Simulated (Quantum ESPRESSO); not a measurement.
# Bands by layer and vacuum level of the (110) face of hcp Be (28-atom slab)

Wanted: the bands by layer, the work function or ionisation potential, and valence spectra of the (110) face of hcp Be (28-atom slab).

Method: DFT, PBEsol, plane waves, ultrasoft GBRV pseudopotentials, scalar-relativistic, in Quantum ESPRESSO 7.5.

### 1. The structure

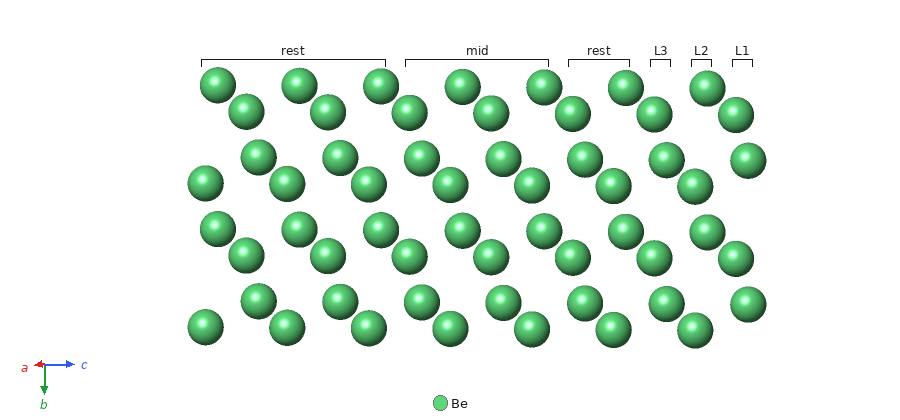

Start, viewed from the side, with the c axis across the page; beryllium green. 1×2×1 cells are drawn.

The cell holds 28 atoms: 28 Be. Cell: a = 3.584 Å, b = 3.958 Å, c = 28.854 Å, α = 90.0°, β = 90.0°, γ = 90.0°. It derives from Be. How the cell was made: stoichiometric; both faces alike. Regions: L1, 2 atoms (2 Be); L2, 2 atoms (2 Be); L3, 2 atoms (2 Be); mid, 8 atoms (8 Be); rest, 14 atoms (14 Be). Vacuum lies along c.

### 2. Relaxation

Levels and vacuum steps follow bond lengths, so the atoms are relaxed first. 12 atoms are held to stand for the bulk.

The input, relax.in:

```
&control
  calculation = 'relax'
  prefix = 'pes'
  outdir = './tmp'
  pseudo_dir = './pp'
  tprnfor = .true.
  nstep = 45
  forc_conv_thr = 0.00117
/
&system
  ibrav = 0
  nat = 28
  ntyp = 1
  ecutwfc = 40.0
  ecutrho = 200.0
  occupations = 'smearing'
  nbnd = 76
  smearing = 'fd'
  degauss = 0.00367
/
&electrons
  conv_thr = 1.7e-07
  mixing_beta = 0.3
  electron_maxstep = 120
  mixing_mode = 'local-TF'
/
&ions
/
ATOMIC_SPECIES
Be 9.0122 be_pbesol_v1.4.uspp.F.UPF
CELL_PARAMETERS angstrom
 3.584200000 0.000000000 0.000000000
 0.000000000 3.958255711 0.000000000
 0.000000000 0.000000000 28.854450000
ATOMIC_POSITIONS crystal
Be 0.750000000 0.333333333 0.757403104
Be 0.250000000 0.666666667 0.757403104
Be 0.750000000 0.833333333 0.717802627
Be 0.250000000 0.166666667 0.717802627
Be 0.750000000 0.333333333 0.678202149
Be 0.250000000 0.666666667 0.678202149
Be 0.750000000 0.833333333 0.638601671
Be 0.250000000 0.166666667 0.638601671
Be 0.750000000 0.333333333 0.599001194 0 0 0
Be 0.250000000 0.666666667 0.599001194 0 0 0
Be 0.750000000 0.833333333 0.559400716 0 0 0
Be 0.250000000 0.166666667 0.559400716 0 0 0
Be 0.750000000 0.333333333 0.519800239 0 0 0
Be 0.250000000 0.666666667 0.519800239 0 0 0
Be 0.750000000 0.833333333 0.480199761 0 0 0
Be 0.250000000 0.166666667 0.480199761 0 0 0
Be 0.750000000 0.333333333 0.440599284 0 0 0
Be 0.250000000 0.666666667 0.440599284 0 0 0
Be 0.750000000 0.833333333 0.400998806 0 0 0
Be 0.250000000 0.166666667 0.400998806 0 0 0
Be 0.750000000 0.333333333 0.361398329
Be 0.250000000 0.666666667 0.361398329
Be 0.750000000 0.833333333 0.321797851
Be 0.250000000 0.166666667 0.321797851
Be 0.750000000 0.333333333 0.282197373
Be 0.250000000 0.666666667 0.282197373
Be 0.750000000 0.833333333 0.242596896
Be 0.250000000 0.166666667 0.242596896
K_POINTS automatic
8 8 1 0 0 0
```

Started as:

```sh
$ OMP_NUM_THREADS=1 mpirun -n 4 pw.x -nk 4 -in relax.in > relax.out
```

What it wrote:

```text
Program PWSCF v.7.5 starts

     This program is part of the open-source Quantum ESPRESSO suite
     for quantum simulation of materials; please cite
         "P. Giannozzi et al., J. Phys.:Condens. Matter 21 395502 (2009);
         "P. Giannozzi et al., J. Phys.:Condens. Matter 29 465901 (2017);
         "P. Giannozzi et al., J. Chem. Phys. 152 154105 (2020);
          URL
     in publications or presentations arising from this work. More details at

     Parallel version (MPI & OpenMP), running on       4 processor cores
     Number of MPI processes:                 4
     Threads/MPI process:                     1

     MPI processes distributed on     1 nodes
     22079 MiB available memory on the printing compute node when the environment starts

     Current dimensions of program PWSCF are:
     Max number of different atomic species (ntypx) = 10
     Max number of k-points (npk) =  40000
     Max angular momentum in pseudopotentials (lmaxx) =  4
     Message from routine setup:
     using ibrav=0 with symmetry is DISCOURAGED, use correct ibrav instead

     K-points division:     npool     =       4
     Subspace diagonalization in iterative solution of the eigenvalue problem:
     a serial algorithm will be used

     G-vector sticks info
     --------------------
     sticks:   dense  smooth     PW     G-vecs:    dense   smooth      PW
     Sum         803     649    191               131919    94395   15619

     Using Slab Decomposition

     bravais-lattice index     =            0
     lattice parameter (alat)  =       6.7732  a.u.
     unit-cell volume          =    2762.5203 (a.u.)^3
     number of atoms/cell      =           28
     number of atomic types    =            1
     number of electrons       =       112.00
     number of Kohn-Sham states=           76
     kinetic-energy cutoff     =      40.0000  Ry
     charge density cutoff     =     200.0000  Ry
     scf convergence threshold =      1.7E-07
     mixing beta               =       0.3000
     number of iterations used =            8  local-TF  mixing
     energy convergence thresh.=      1.0E-04
     force convergence thresh. =      1.2E-03
     Exchange-correlation= SLA  PW   PSX  PSC
                           (   1   4  10   8   0   0   0)
     nstep                     =           45

     celldm(1)=   6.773156  celldm(2)=   0.000000  celldm(3)=   0.000000
     celldm(4)=   0.000000  celldm(5)=   0.000000  celldm(6)=   0.000000

     crystal axes: (cart. coord. in units of alat)
               a(1) = (   1.000000   0.000000   0.000000 )
               a(2) = (   0.000000   1.104362   0.000000 )
               a(3) = (   0.000000   0.000000   8.050458 )

     reciprocal axes: (cart. coord. in units 2 pi/alat)
               b(1) = (  1.000000  0.000000  0.000000 )
[...]
k =-0.5000 0.2264 0.0000 ( 11848 PWs)   bands (ev):

[...]
k =-0.5000 0.3396 0.0000 ( 11782 PWs)   bands (ev):

[...]
k =-0.5000-0.4527 0.0000 ( 11712 PWs)   bands (ev):

[...]
the Fermi energy is     2.9441 ev

!    total energy              =    -786.47307325 Ry
[...]
smearing contrib. (-TS)   =      -0.00156331 Ry
     internal energy E=F+TS    =    -786.47150995 Ry

     The total energy is F=E-TS. E is the sum of the following terms:
     one-electron contribution =   -6109.45590259 Ry
     hartree contribution      =    2943.17503848 Ry
     xc contribution           =    -138.50048415 Ry
     ewald contribution        =    2518.30983832 Ry

     convergence has been achieved in   7 iterations

     Forces acting on atoms (cartesian axes, Ry/au):

[...]
atom   27 type  1   force =     0.00000000    0.00092414   -0.00057141
     atom   28 type  1   force =    -0.00000000   -0.00092414   -0.00057141

     Total force =     0.009035     Total SCF correction =     0.000172
     Energy error            =      5.2E-04 Ry
     Gradient error          =      2.7E-03 Ry/Bohr

     number of scf cycles    =   9
     number of bfgs steps    =   8

     energy             old  =    -786.4725556828 Ry
     energy             new  =    -786.4730732539 Ry

     CASE: energy            _new < energy            _old

     new trust radius        =       0.0196387468 bohr
     new conv_thr            =       0.0000000039 Ry

ATOMIC_POSITIONS (crystal)
[...]
Be               0.7500000000        0.8333333330        0.4009988060    0   0   0
Be               0.2500000000        0.1666666670        0.4009988060    0   0   0
[...]
Be               0.7500000000        0.8393571854        0.2469410033
Be               0.2500000000        0.1606428146        0.2469410033

     XML data file
     NEW-OLD atomic charge density approx. for the potential

[...]
per-process dynamical memory:   279.9 Mb

     Self-consistent Calculation

[...]
total energy              =    -786.47326423 Ry
     estimated scf accuracy    <       0.00000004 Ry

     iteration #  7     ecut=    40.00 Ry     beta= 0.30
     Davidson diagonalization with overlap
     ethr =  3.50E-11,  avg # of iterations =  1.9

     negative rho (up, down):  1.472E-04 0.000E+00

     total cpu time spent up to now is     1635.7 secs

     total energy              =    -786.47326424 Ry
     estimated scf accuracy    <          4.4E-09 Ry

     iteration #  8     ecut=    40.00 Ry     beta= 0.30
     Davidson diagonalization with overlap
     ethr =  3.90E-12,  avg # of iterations =  1.8

     negative rho (up, down):  1.534E-04 0.000E+00

     total cpu time spent up to now is     1653.0 secs

     End of self-consistent calculation

[...]
6.5054   6.9190   6.9289   7.1795

          k = 0.0000 0.2264 0.0000 ( 11773 PWs)   bands (ev):

[...]
6.6176   6.6685   7.2501   7.3233

          k = 0.0000 0.3396 0.0000 ( 11793 PWs)   bands (ev):

[...]
-95.6377 -95.6377 -95.6271 -95.6270  -7.1748  -6.8463  -6.3310  -5.6304
    -5.4041  -5.0797  -4.7314  -4.5557  -3.8476  -3.6561  -2.9548  -2.5220
```

The job ended after 34 min (4 MPI ranks of Arm Neoverse V1, shared host).

The run was cut off at its time limit.

[end of part 1 of 8]

[Logs are printed without paths, hosts, clocks, repeated set-up lines and the standing remarks that a program may print on its own settings, such as how far it seeks lower states.]

[Hosts, paths, dates, database ids (printed as entryN), source tags and the programs' standing remarks are cut or masked in the printed files.]

[Maps of the electrostatic potential energy from the unnamed code leave out the sawtooth potential of an applied field or a dipole correction, so their vacuum need not be flat; work functions include it.]
